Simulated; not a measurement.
# CH₇OSbSi: a spread of methods and bases

Aim: run CH₇OSbSi under a spread of inputs, and see what each costs and gives.

Program: an electronic-structure code, Gaussian basis. Level of theory: the settings change from run to run. These are calculated values, not measurements.

### Step 1. The geometry

The structure was relaxed beforehand with PBE0-D4 in a triple-zeta def2 set. Sb takes a core potential in def2 sets; no spin-orbit term is included.

SMILES `[OH][SbH][CH2][SiH3]`, 11 atoms, charge 0, spin multiplicity 1.

Atoms are counted from 1 here; the program's logs count them from 0.

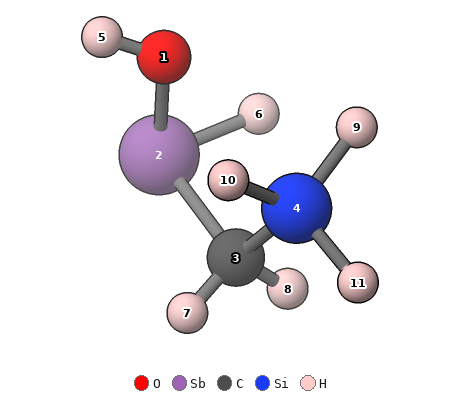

The structure; oxygen red, antimony purple, carbon dark grey, silicon blue, hydrogen pink; atoms are numbered from 1 in the order of the file.

### Step 2. LC-wPBE/x2c-TZVPPall

Set apart from the defaults: high accuracy.

The input, in.yaml:

```yaml
crystal:
  periodic: [false, false, false]
  atoms:
    - {symbol: O, position_ang: [-0.711466, 1.856035, -0.679162]}
    - {symbol: Sb, position_ang: [0.377639, 1.683989, 0.963721]}
    - {symbol: C, position_ang: [0.843959, -0.396774, 0.663128]}
    - {symbol: Si, position_ang: [-0.214429, -1.228325, -0.642613]}
    - {symbol: H, position_ang: [-0.367301, 2.549405, -1.246622]}
    - {symbol: H, position_ang: [-0.991710, 1.315749, 1.926883]}
    - {symbol: H, position_ang: [1.900559, -0.478506, 0.396263]}
    - {symbol: H, position_ang: [0.704604, -0.902508, 1.623020]}
    - {symbol: H, position_ang: [-1.658686, -1.030071, -0.365141]}
    - {symbol: H, position_ang: [0.117625, -0.732254, -2.000873]}
    - {symbol: H, position_ang: [0.064405, -2.693639, -0.618004]}
basis:
  gaussian: {orbitals: x2c-TZVPPall}
hamiltonian: {xc: {name: LC-wPBE}}
accuracy: high
output: {forces: true}
```

The run is started by

```sh
dft run in.yaml --threads 4 --pin off --events-out ev --progress --plain --max-ram 10444MiB
```

Output, shortened:

```text
Functional definition: LC-wPBE
  name "LC-wPBE"
  cite "Vydrov & Scuseria, J. Chem. Phys. 125, 234109 (2006) doi:10.1063/1.2409292"
  cite "Heyd & Scuseria, J. Chem. Phys. 120, 7274 (2004) doi:10.1063/1.1668634"
  cite "Ernzerhof & Perdew, J. Chem. Phys. 109, 3313 (1998) doi:10.1063/1.476928"
  cite "Perdew, Burke & Ernzerhof, Phys. Rev. Lett. 77, 3865 (1996) doi:10.1103/PhysRevLett.77.3865"
  parent pbe
[...]
4692 factors; integrals over basis functions are off by at most 1.8e-8 eV
852 factors; integrals over basis functions are off by at most 2.0e-9 eV
[...]
mean field -187433.64367591 eV, -6888.0593580030 hartree, gradient 6.5e-8 eV, S^2 0.000000; 0 other end points of the search recorded, 0 dependent functions left out
[...]
reference -187433.64367591 eV, -6888.0593580030 hartree; 43, 43 occupied and 219, 219 virtual orbitals, 4692 factors
Total energy: -187433.64367591 eV, -6888.0593580030 hartree
Relativity: scalar
Atom 0 at    -0.711466     1.856035    -0.679162 Å, force     0.218506     0.105819     0.146671 eV/Å
Atom 1 at     0.377639     1.683989     0.963721 Å, force    -0.305464    -0.448017    -0.115688 eV/Å
Atom 2 at     0.843959    -0.396774     0.663128 Å, force    -0.051278     0.277093     0.019148 eV/Å
Atom 3 at    -0.214429    -1.228325    -0.642613 Å, force     0.032893     0.001849     0.032508 eV/Å
Atom 4 at    -0.367301     2.549405    -1.246622 Å, force    -0.069866    -0.082842     0.032648 eV/Å
Atom 5 at    -0.991710     1.315749     1.926883 Å, force     0.195706     0.077774    -0.116124 eV/Å
Atom 6 at     1.900559    -0.478506     0.396263 Å, force    -0.087786    -0.019128     0.016176 eV/Å
Atom 7 at     0.704604    -0.902508     1.623020 Å, force     0.013094     0.030243    -0.087384 eV/Å
Atom 8 at    -1.658686    -1.030071    -0.365141 Å, force     0.092630    -0.010857    -0.016675 eV/Å
Atom 9 at     0.117625    -0.732254    -2.000873 Å, force    -0.020821    -0.031633     0.086453 eV/Å
Atom 10 at     0.064405    -2.693639    -0.618004 Å, force    -0.017614     0.099698     0.002268 eV/Å
Dipole moment:     0.379759     0.211254     0.189666 e Å
```

Wall time 28 s (4 threads of Arm Neoverse V1, shared host); peak memory 2.2 GiB.

Largest force 0.554 eV/Å, dipole 2.28 D.

### Step 3. PBE/x2c-TZVPPall

Set apart from the defaults: atoms shaken by 0.15 Å, finite nuclei, D4 dispersion.

The input, in.yaml:

```yaml
crystal:
  periodic: [false, false, false]
  atoms:
    - {symbol: O, position_ang: [-0.707194, 1.817162, -0.446620]}
    - {symbol: Sb, position_ang: [0.171302, 1.532703, 1.189710]}
    - {symbol: C, position_ang: [0.802744, -0.131185, 0.813860]}
    - {symbol: Si, position_ang: [-0.192221, -1.387172, -0.662691]}
    - {symbol: H, position_ang: [-0.054848, 2.370322, -0.879545]}
    - {symbol: H, position_ang: [-1.191119, 1.685465, 1.829905]}
    - {symbol: H, position_ang: [2.091660, -0.417986, 0.557316]}
    - {symbol: H, position_ang: [0.794595, -0.584920, 1.709582]}
    - {symbol: H, position_ang: [-1.474562, -1.020544, -0.381147]}
    - {symbol: H, position_ang: [0.277968, -1.074572, -2.176468]}
    - {symbol: H, position_ang: [0.251759, -2.646288, -0.508560]}
basis:
  gaussian: {orbitals: x2c-TZVPPall, nuclear_model: gaussian}
hamiltonian: {xc: {name: PBE}, dispersion: d4}
```

Launched as before.

Output:

```text
Functional definition: PBE
  name "PBE"
  cite "Perdew, Burke & Ernzerhof, Phys. Rev. Lett. 77, 3865 (1996) doi:10.1103/PhysRevLett.77.3865"
  parent pbe
  parameter kappa = 0.804
  parameter beta = 0.06672455060314922
  exchange = pbe_x(kappa = kappa, mu = beta*pi^2/3)
  correlation = pbe_c(beta = beta)
1529 factors; their error is unknown
mean field evaluation 1: about -187406.1339 eV, gradient 9.0e1 eV
mean field evaluation 2: about -187277.8760 eV, gradient 2.1e2 eV
mean field evaluation 4: about -187420.5885 eV, gradient 2.4e1 eV
mean field evaluation 8: about -187422.0317 eV, gradient 1.8e-1 eV
mean field evaluation 16: about -187422.0100 eV, gradient 9.9e-4 eV
mean field -187422.00999239 eV, -6887.6318280192 hartree, gradient 6.4e-5 eV, S^2 0.000000; 0 other end points of the search recorded, 0 dependent functions left out
reference -187422.01003681 eV, -6887.6318296516 hartree; 43, 43 occupied and 219, 219 virtual orbitals, 1529 factors
Total energy: -187422.29385858 eV, -6887.6422599091 hartree
Relativity: scalar
```

It took 3.3 s on 4 threads of Arm Neoverse V1, shared host; peak memory 0.49 GiB.

### Step 4. PBE0/ANO-RCC-VTZP

This run has charge -1, multiplicity 2, atoms shaken by 0.15 Å, D3(BJ) with three-body dispersion.

The input, in.yaml:

```yaml
crystal:
  periodic: [false, false, false]
  atoms:
    - {symbol: O, position_ang: [-0.664290, 1.537834, -0.615112]}
    - {symbol: Sb, position_ang: [0.001847, 1.627815, 0.972368]}
    - {symbol: C, position_ang: [0.721643, -0.454516, 0.704614]}
    - {symbol: Si, position_ang: [-0.132677, -1.159691, -0.801217]}
    - {symbol: H, position_ang: [-0.293902, 2.596259, -1.182332]}
    - {symbol: H, position_ang: [-0.786569, 1.239344, 1.744759]}
    - {symbol: H, position_ang: [1.915443, -0.542589, 0.318300]}
    - {symbol: H, position_ang: [0.606438, -0.828541, 1.604540]}
    - {symbol: H, position_ang: [-1.889641, -0.868542, -0.285132]}
    - {symbol: H, position_ang: [0.072579, -0.997891, -2.174738]}
    - {symbol: H, position_ang: [-0.094043, -2.927981, -0.572044]}
basis:
  gaussian: {orbitals: ANO-RCC-VTZP}
total_charge: -1
magnetization: {spin_polarized: true, initial_magnetization: 1}
hamiltonian: {xc: {name: PBE0}, dispersion: d3bjatm}
output: {forces: true}
```

Launched as before.

Output, shortened:

```text
Functional definition: PBE0
  name "PBE0"
  cite "Adamo & Barone, J. Chem. Phys. 110, 6158 (1999) doi:10.1063/1.478522"
  cite "Perdew, Burke & Ernzerhof, Phys. Rev. Lett. 77, 3865 (1996) doi:10.1103/PhysRevLett.77.3865"
  parent pbe
[...]
2025 factors; their error is unknown
[...]
mean field -187420.83738388 eV, -6887.5887354514 hartree, gradient 6.1e-5 eV, S^2 0.752059; 3 other end points of the search recorded, 0 dependent functions left out
[...]
reference -187420.83744466 eV, -6887.5887376849 hartree; 44, 43 occupied and 216, 217 virtual orbitals, 2025 factors
Total energy: -187421.11704695 eV, -6887.5990128796 hartree
Relativity: scalar
Atom 0 at    -0.664290     1.537834    -0.615112 Å, force    -3.001334     2.247952    -9.871727 eV/Å
Atom 1 at     0.001847     1.627815     0.972368 Å, force    23.097507     9.574515    -9.267808 eV/Å
Atom 2 at     0.721643    -0.454516     0.704614 Å, force     4.177365     2.355741    -6.268813 eV/Å
Atom 3 at    -0.132677    -1.159691    -0.801217 Å, force    -4.205373    -2.328454     4.549607 eV/Å
Atom 4 at    -0.293902     2.596259    -1.182332 Å, force    -0.974476    -2.334406     0.945472 eV/Å
Atom 5 at    -0.786569     1.239344     1.744759 Å, force   -18.914006    -9.271924    17.523476 eV/Å
Atom 6 at     1.915443    -0.542589     0.318300 Å, force    -2.811331     0.509053     1.534438 eV/Å
Atom 7 at     0.606438    -0.828541     1.604540 Å, force    -0.521187    -2.794215     4.129275 eV/Å
Atom 8 at    -1.889641    -0.868542    -0.285132 Å, force     2.418789    -0.636467    -1.186455 eV/Å
Atom 9 at     0.072579    -0.997891    -2.174738 Å, force     0.596276     0.626705    -1.558328 eV/Å
Atom 10 at    -0.094043    -2.927981    -0.572044 Å, force     0.137769     2.051499    -0.529137 eV/Å
Dipole moment:     0.311559    -0.427730     1.006886 e Å
```

Wall time 34 s (4 threads of Arm Neoverse V1, shared host); peak memory 1.6 GiB.

Largest force 27.400 eV/Å, ⟨S²⟩ 0.752.

### Step 5. PBE/def2-SVP

This run has multiplicity 3, coordinates scaled by 1.12, D3(BJ) with three-body dispersion.

The input, in.yaml:

```yaml
crystal:
  periodic: [false, false, false]
  atoms:
    - {symbol: O, position_ang: [-0.796842, 2.078759, -0.760661]}
    - {symbol: Sb, position_ang: [0.422956, 1.886068, 1.079368]}
    - {symbol: C, position_ang: [0.945234, -0.444387, 0.742704]}
    - {symbol: Si, position_ang: [-0.240161, -1.375724, -0.719726]}
    - {symbol: H, position_ang: [-0.411377, 2.855333, -1.396217]}
    - {symbol: H, position_ang: [-1.110715, 1.473639, 2.158108]}
    - {symbol: H, position_ang: [2.128626, -0.535927, 0.443814]}
    - {symbol: H, position_ang: [0.789157, -1.010809, 1.817782]}
    - {symbol: H, position_ang: [-1.857728, -1.153680, -0.408958]}
    - {symbol: H, position_ang: [0.131740, -0.820124, -2.240978]}
    - {symbol: H, position_ang: [0.072134, -3.016876, -0.692165]}
basis:
  gaussian: {orbitals: def2-SVP}
magnetization: {spin_polarized: true, initial_magnetization: 2}
hamiltonian: {xc: {name: PBE}, dispersion: d3bjatm}
```

Launched as before.

Output:

```text
Functional definition: PBE
  name "PBE"
  cite "Perdew, Burke & Ernzerhof, Phys. Rev. Lett. 77, 3865 (1996) doi:10.1103/PhysRevLett.77.3865"
  parent pbe
  parameter kappa = 0.804
  parameter beta = 0.06672455060314922
  exchange = pbe_x(kappa = kappa, mu = beta*pi^2/3)
  correlation = pbe_c(beta = beta)
1219 factors; their error is unknown
mean field evaluation 1: about -17580.5753 eV, gradient 5.4e1 eV
mean field evaluation 2: about -17403.2205 eV, gradient 1.4e2 eV
mean field evaluation 4: about -17592.0866 eV, gradient 2.0e1 eV
mean field evaluation 8: about -17594.7901 eV, gradient 1.4e0 eV
mean field evaluation 16: about -17594.7468 eV, gradient 2.2e-2 eV
mean field evaluation 32: about -17593.4943 eV, gradient 8.1e0 eV
mean field evaluation 64: about -17593.2124 eV, gradient 3.3e0 eV
mean field -17594.74681151 eV, -646.5950191751 hartree, gradient 1.8e-5 eV, S^2 2.004554; 8 other end points of the search recorded, 0 dependent functions left out
reference -17594.74685403 eV, -646.5950207378 hartree; 30, 28 occupied and 77, 79 virtual orbitals, 1219 factors
Total energy: -17595.00095991 eV, -646.6043589566 hartree
```

Wall time 5.5 s (4 threads of Arm Neoverse V1, shared host); peak memory 0.49 GiB.

⟨S²⟩ 2.005.

### Step 6. BLYP/def2-TZVPP

The input, in.yaml:

```yaml
crystal:
  periodic: [false, false, false]
  atoms:
    - {symbol: O, position_ang: [-0.711466, 1.856035, -0.679162]}
    - {symbol: Sb, position_ang: [0.377639, 1.683989, 0.963721]}
    - {symbol: C, position_ang: [0.843959, -0.396774, 0.663128]}
    - {symbol: Si, position_ang: [-0.214429, -1.228325, -0.642613]}
    - {symbol: H, position_ang: [-0.367301, 2.549405, -1.246622]}
    - {symbol: H, position_ang: [-0.991710, 1.315749, 1.926883]}
    - {symbol: H, position_ang: [1.900559, -0.478506, 0.396263]}
    - {symbol: H, position_ang: [0.704604, -0.902508, 1.623020]}
    - {symbol: H, position_ang: [-1.658686, -1.030071, -0.365141]}
    - {symbol: H, position_ang: [0.117625, -0.732254, -2.000873]}
    - {symbol: H, position_ang: [0.064405, -2.693639, -0.618004]}
basis:
  gaussian: {orbitals: def2-TZVPP}
hamiltonian: {xc: {name: BLYP}}
output: {forces: true}
```

Launched as before.

Output, shortened:

```text
Functional definition: BLYP
  name "BLYP"
  cite "Becke, Phys. Rev. A 38, 3098 (1988) doi:10.1103/PhysRevA.38.3098"
  cite "Lee, Yang & Parr, Phys. Rev. B 37, 785 (1988) doi:10.1103/PhysRevB.37.785"
[...]
1415 factors; their error is unknown
[...]
mean field -17612.61700083 eV, -647.2517365198 hartree, gradient 4.1e-5 eV, S^2 0.000000; 0 other end points of the search recorded, 0 dependent functions left out
[...]
reference -17612.61739194 eV, -647.2517508928 hartree; 29, 29 occupied and 223, 223 virtual orbitals, 1415 factors
Total energy: -17612.61739194 eV, -647.2517508928 hartree
Atom 0 at    -0.711466     1.856035    -0.679162 Å, force    -0.685079    -0.230125    -0.447977 eV/Å
Atom 1 at     0.377639     1.683989     0.963721 Å, force     0.664450     0.677724     0.729584 eV/Å
Atom 2 at     0.843959    -0.396774     0.663128 Å, force     0.125192    -0.387915     0.024973 eV/Å
Atom 3 at    -0.214429    -1.228325    -0.642613 Å, force    -0.127188    -0.219883    -0.200043 eV/Å
Atom 4 at    -0.367301     2.549405    -1.246622 Å, force     0.170911     0.383364    -0.327959 eV/Å
Atom 5 at    -0.991710     1.315749     1.926883 Å, force    -0.254218    -0.073524     0.183226 eV/Å
Atom 6 at     1.900559    -0.478506     0.396263 Å, force     0.141105    -0.008411    -0.015700 eV/Å
Atom 7 at     0.704604    -0.902508     1.623020 Å, force     0.010754    -0.066776     0.122512 eV/Å
Atom 8 at    -1.658686    -1.030071    -0.365141 Å, force    -0.044797    -0.014018    -0.006496 eV/Å
Atom 9 at     0.117625    -0.732254    -2.000873 Å, force     0.000259    -0.003645    -0.050576 eV/Å
Atom 10 at     0.064405    -2.693639    -0.618004 Å, force    -0.001389    -0.056790    -0.011544 eV/Å
Dipole moment:     0.381394     0.226496     0.153265 e Å
```

Wall time 2.9 s (4 threads of Arm Neoverse V1, shared host); peak memory 0.49 GiB.

Largest force 1.197 eV/Å, dipole 2.25 D.

(Part 1 of 2 ends here.)
